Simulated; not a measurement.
## TaN: single-point calculation

TaN (P1, 6 atoms in the cell), computed with DFT PBEsol, scalar-relativistic, plane waves, PAW, no spin polarisation.

The structure derives from an entry of the Crystallography Open Database. It belongs to a series of runs on one base structure; here: atom 5 moved 1.20 A. Figures and captions count atoms from 1; the log counts them from 0 in places.

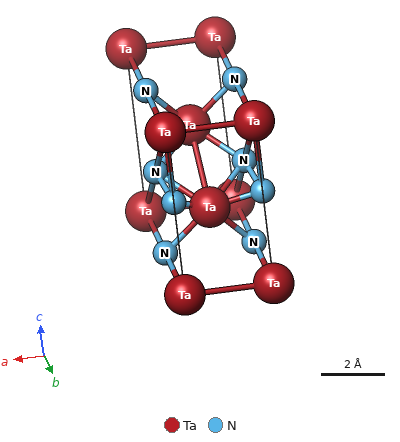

The structure (ball-and-stick view of the cell of the calculation, set on other vectors, seen at an oblique angle). An atom can appear more than once, as a periodic image.

The input
```yaml
crystal:
  lattice:
    - [5.2050894135, 0.0, 0.0]
    - [-2.6025447067, 4.507739661, 0.0]
    - [0.0, 0.0, 2.903587389]
  atoms:
    - { symbol: Ta, position: [0.0109687722, -0.0309745029, 0.0135237453] }
    - { symbol: Ta, position: [0.3443021056, 0.6356921637, 0.5135237453] }
    - { symbol: Ta, position: [0.6776354389, 0.3023588304, 0.5135237453] }
    - { symbol: "N", position: [0.5109687722, -0.0309745029, 0.0135237453] }
    - { symbol: "N", position: [0.4451561389, 0.6548725146, -0.0676187265] }
    - { symbol: "N", position: [0.0109687722, 0.4690254971, 0.0135237453] }
basis:
  ecutwfc: 420
kpoints:
  mp_grid: { grid: [6, 6, 12] }
hamiltonian:
  xc: pbesol
scf:
  occupations: { method: gaussian, width: 0.15 }
output:
  forces: true
  stress: true
  eigenvalues: true
```

Launched with:
```bash
dft run input.yaml --threads 2 --pin off --max-ram 5120MiB --backend cpu --events-out ev --progress --plain --runs-dir out
```

The program's output
```
Engine: dft, x86_64-unknown-linux-gnu
Pseudopotentials: kind: paw
Pseudopotential: Ta, paw, valence charge 13, recommended cutoff 420 eV (normal), Ta.paw
Pseudopotential: N, paw, valence charge 5, recommended cutoff 420 eV (normal), N.paw
Functional definition: PBEsol
  exchange = pbesol_x
  correlation = pbesol_c
Crystal: 6 atoms, lattice volume = 68.127 Å³
Basis set: ecut = 420 eV, 1287 PW (Γ), exchange–correlation on 72×72×40 points (8 copies of the dense FFT grid, shifted against one another)
Bands: 33, of which v1, the nominal top of the filled ones, is band 27 counted from 1 (26 counted from 0)
Symmetry: 1 space group operations
Space group: P1 (ITA 1), of the structure as read, at distance tolerance 4.1e-5 Å
k-points: 220 of 432 (time reversal used)
Non-local potential: Ta, projectors of the file, l = 0: 3, l = 1: 2, l = 2: 2, l = 3: 1
Non-local potential: N, projectors of the file, l = 0: 2, l = 1: 2, l = 2: 1
PAW form: soft (Blöchl's): semilocal exchange-correlation on the pseudo side does not see the compensation charge
PAW frozen core: Ta, regenerated for the run's functional, and the local potential with it (the file was generated under x = pbe(κ = 0.804, μ = 0.2195149727645171), c = pbe(β = 0.06672455060314922))
PAW frozen core: N, regenerated for the run's functional, and the local potential with it (the file was generated under x = pbe(κ = 0.804, μ = 0.2195149727645171), c = pbe(β = 0.06672455060314922))
PAW one-centre angular grid: Ta, 590 points (default); XC on 64 Gauss nodes
PAW one-centre angular grid: N, 110 points (default); XC on 64 Gauss nodes
Initial density: superposition of atomic densities (neutral atoms: chi_scale 0, normalization atom), corrected by the library's trained network
Initial wavefunctions: pseudopotential atomic-orbital guess
Functional: x = pbesol(κ = 0.804, μ = 0.12345679012345678), c = pbesol(β = 0.046)
SCF iter   1: F=—  HF=-30537.594229 eV  |F-HF|=—  |Δ(HF+E_count)|=         —  Δρ=3.81e-2  dr2=5.19e-1  ethr=1.77e-3  ⟨swp⟩=5.2  Hψ=30232  notcnv=0
preconditioner: auto → Kerker (q_TF=auto, 2.625 Å⁻¹)  [metal: Δε(μ)=0.012 eV  Ē_g=9.205 eV  σ=0.150 eV  W_gap=0.05  n_scr=26 (ndim 8)  ℏωp=24.6 eV  f_vac=0.000  D(μ)=2.13/eV (n_scr^D=8)]
SCF iter   2: F=—  HF=-30537.455980 eV  |F-HF|=—  |Δ(HF+E_count)|=   1.38e-1  Δρ=1.97e-2  dr2=1.54e-1  ethr=9.61e-4  ⟨swp⟩=1.1  Hψ=9045  notcnv=0
SCF iter   3: F=—  HF=-30537.399428 eV  |F-HF|=—  |Δ(HF+E_count)|=   5.66e-2  Δρ=2.28e-3  dr2=4.48e-3  ethr=2.85e-4  ⟨swp⟩=2.1  Hψ=12314  notcnv=0
SCF iter   4: F=—  HF=-30537.398364 eV  |F-HF|=—  |Δ(HF+E_count)|=   1.06e-3  Δρ=7.24e-4  dr2=4.68e-4  ethr=8.30e-6  ⟨swp⟩=2.2  Hψ=9777  notcnv=0
SCF iter   5: F=—  HF=-30537.398231 eV  |F-HF|=—  |Δ(HF+E_count)|=   1.33e-4  Δρ=1.21e-4  dr2=1.60e-5  ethr=8.68e-7  ⟨swp⟩=2.0  Hψ=9256  notcnv=0
SCF iter   6: F=—  HF=-30537.398221 eV  |F-HF|=—  |Δ(HF+E_count)|=   9.46e-6  Δρ=3.03e-5  dr2=7.13e-7  ethr=2.97e-8  ⟨swp⟩=2.0  Hψ=10527  notcnv=0  defer=149
SCF iter   7: F=-30537.398221 eV  HF=-30537.398221 eV  |F-HF|=4.68e-8  |Δ(HF+E_count)|=   1.21e-7  Δρ=8.29e-6  dr2=6.50e-8  ethr=1.85e-10  ⟨swp⟩=10.2  Hψ=34247  notcnv=0
SCF 1 converged in 7 iterations: F = -30537.398221 eV  dr2 = 6.50e-8
  greatest PAW one-centre occupation: 1.000 electrons in one spin orbital (limit 2), on the Ta atom at site 2 (counted from 0), in its partial waves of l = 0
```

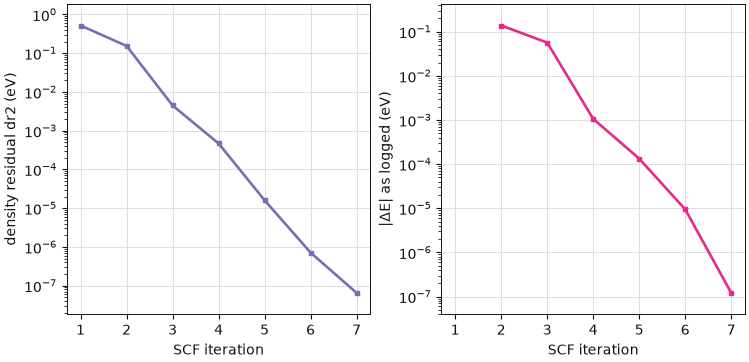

Convergence of the self-consistent field: density residual dr2 and size of the energy change against the SCF iteration. The residual falls at every step.

```
SCF converged after 7 iterations
Free energy (F): -30537.398221 eV
Harris-Foulkes:  -30537.398221 eV  (|F-HF|=4.68e-8)
Internal energy: -30537.374008 eV  (E = F + TS)
E sigma→0 (E₀):  -30537.386114 eV
Entropy (-TS):   -0.024214 eV (-4.036 meV/atom)
Fermi energy:    19.108174 eV
--- Per-component energies (eV) ---
  E_band       = -242.030441
  E_kinetic    = 1541.860983
  E_local      = -2529.574179  (includes V_loc(G=0)·N_el)
  E_nonlocal   = 210.997042
  E_hartree    = 901.123926
  E_xc         = -838.598003
  E_vxc        = -850.844220  (∫ρ·V_xc dr)
  E_paw        = -25197.205319  (= ΣΔE_a)
  E_vpaw       = -416.720756  (= ΣTr[D̂ρ^β])
  E_aug_tail   = 0.000852  (compensation charges beyond the density's cutoff)
  E_ewald      = -4626.704546
  E_core_change = 0.725236  (= ΣΔE_core)
  E_smearing   = -0.024214  (= −TS)
  E_closure    = -0.000000  (closes the sum)
  Σ components = -30537.398221   (vs F -30537.398221, Δ=0.00e0)
--- Forces (eV/Å), atoms counted from 1 ---
  atom   1  Ta     0.56081414    -0.28380196    -0.20041658
  atom   2  Ta   -29.74245204    -3.93643513   -52.82094537
  atom   3  Ta     0.73933497    -0.87995974     0.15527021
  atom   4  N     -3.15792052     4.57284735    -0.93111627
  atom   5  N     37.02268133     2.92352009    54.26332099
  atom   6  N     -5.42235919    -2.39622018    -0.46603595
  max |Σ_I F_I| component: 9.87e-5 eV/Å
--- Stress (GPa, compression-positive) ---
       42.634463      17.180030      62.899888
       17.180033      16.482111      11.118435
       62.899894      11.118435     257.813312
  P = ⅓ Tr σ = 105.6433 GPa (1056.433 kbar)
--- Band table (eV; the first three rows and the last of 220) ---
  k-point 0: bands = ["-49.6936", "-49.5013", "-49.3794", "-19.4998", "-16.4501", "-16.4320", "-16.2294", "-16.0913", "-15.7619", "-15.7566", "-15.5124", "-15.4966", "-2.3910", "3.3912", "3.9598", "9.0677", "9.5964", "11.6809", "12.1741", "13.0860", "13.3553", "14.8317", "15.5696", "16.5035", "17.4688", "18.0167", "18.6259", "19.2261", "19.7765", "20.3757", "20.8024", "21.1900", "21.3400"]
  k-point 1: bands = ["-49.6909", "-49.4983", "-49.3754", "-19.5808", "-16.4403", "-16.4236", "-16.2216", "-16.0870", "-15.8155", "-15.7546", "-15.5573", "-15.5016", "-2.1705", "3.2955", "4.1108", "8.8919", "9.4615", "11.7648", "12.2087", "13.1098", "13.4833", "14.7886", "15.6949", "16.4001", "17.5461", "18.1617", "18.7799", "19.1660", "19.7636", "20.1982", "20.5926", "21.0324", "21.5028"]
  k-point 2: bands = ["-49.6835", "-49.4898", "-49.3646", "-19.7975", "-16.4169", "-16.3969", "-16.2001", "-16.0784", "-15.9700", "-15.7353", "-15.6823", "-15.5045", "-1.6042", "3.0756", "4.5401", "8.4796", "9.2063", "11.8855", "12.1866", "13.1977", "13.7370", "14.7281", "15.8879", "16.5976", "17.7839", "18.3012", "18.6795", "18.9003", "19.6818", "20.1456", "20.4264", "20.9613", "21.8129"]
  k-point 219: bands = ["-49.6534", "-49.4519", "-49.3228", "-20.6194", "-16.6366", "-16.3031", "-16.2815", "-16.1996", "-16.1142", "-15.9106", "-15.6751", "-15.4772", "-0.3254", "3.2512", "6.1443", "8.2758", "9.8548", "10.5451", "12.3999", "13.0034", "13.5140", "15.3523", "15.6151", "16.6883", "16.7662", "17.8357", "17.9079", "18.1792", "20.0316", "20.7604", "21.7922", "22.3213", "22.9485"]
```

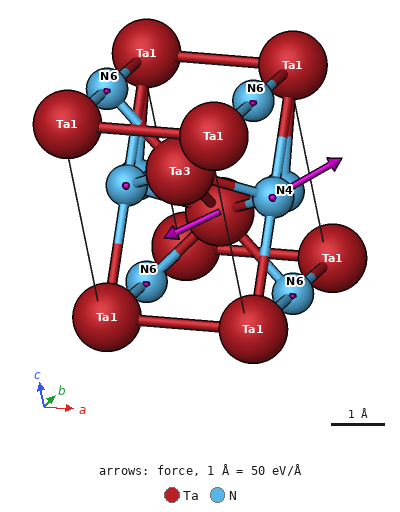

Forces on the atoms as pink arrows (ball-and-stick view of the cell of the calculation, set on other vectors, seen slightly off an axis; atoms are numbered from 1 in the order of the input); the smallest are left out. The largest act on N5 (65.76 eV/Å); Ta2 (60.75 eV/Å). The geometry is not a stationary point of this energy.

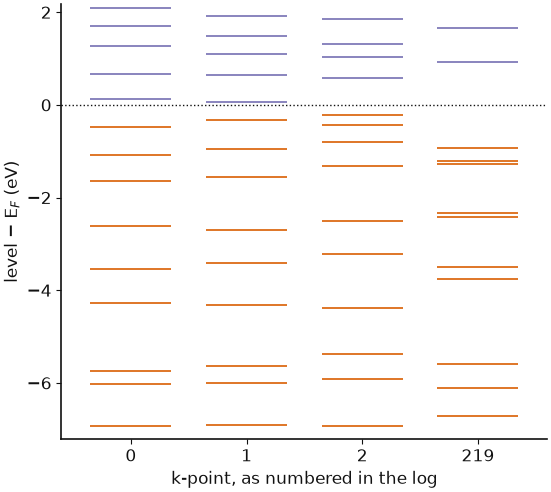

Kohn–Sham levels near the Fermi level (dotted) at the few k-points that the log prints; levels within 0.02 eV of each other stand side by side. The system is metallic on the full mesh.

Key numbers

| quantity | value |
| --- | --- |
| outcome | converged |
| space group (tolerance 0.01 Å) | P1 (1) |
| electrons treated | 54 |
| free energy | −30537.3982 eV |
| Fermi energy | 19.108 eV |
| gap on the k-point mesh | none (metallic) |
| pressure | 105.64 GPa |
| largest force (length of the vector) | 65.755 eV/Å |
| hardware | 2 threads of Intel Xeon @ 2.70GHz, 189 GiB of memory available, shared host |
| wall time | 19 s (CPU time 36 s) |
| peak memory | 0.62 GiB |

Notes

Spin–orbit coupling is left out, which matters for Ta.
